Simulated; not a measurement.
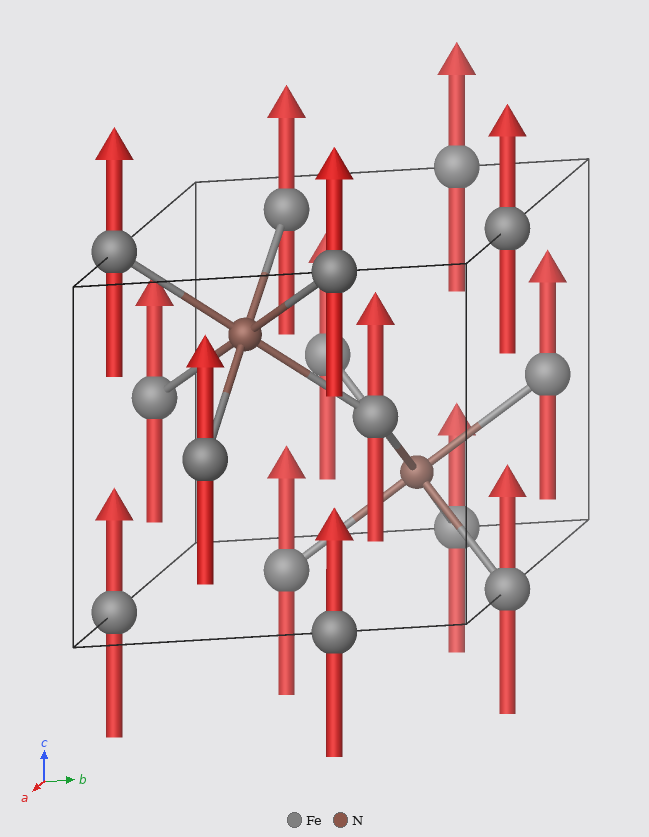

A ball-and-stick rendering, viewed slightly off an axis. The edges of the simulation cell are marked. Arrows are the site magnetic moments above 0.25 μB (those induced on non-metal atoms are left out); longer means larger, and red and blue are up and down (without spin-orbit coupling the axis itself is arbitrary).

This is the state reached for Fe$_{3}$N. Run with DFT PBEsol, scalar-relativistic, plane waves, PAW and these settings: E_cut = 420 eV, k-point mesh 12×12×8, Gaussian smearing of 0.1 eV, collinear spins.

Q: What is the magnetic arrangement?

A: Ferromagnetic (within this cell). Site moments: 6 Fe +2.0 μB. The net spin moment of the whole cell is 12.5 μB, including what lies between the atoms and on sites without an arrow.

Its origin is a structure as deposited in the Crystallography Open Database. The atoms were relaxed in a fixed cell with the program, DFT PBEsol, scalar-relativistic, plane waves, PAW.

At this level of theory the run's own cell isn't at rest (stretched, at -17 GPa), so its distances can differ from those at equilibrium, the more so the softer the solid, and its magnetic state may change on relaxation.

Time and hardware: the PBEsol relaxation behind this (8 atoms in its input) needed 4.4 min on 2 threads of Arm Neoverse V2, with a peak memory of 1 GiB. Launch command: `dft run input.yaml --threads 2 --pin off --max-ram 5120MiB --backend cpu --events-out ev --progress --plain --runs-dir out`. The host was shared, and the program was a development build.
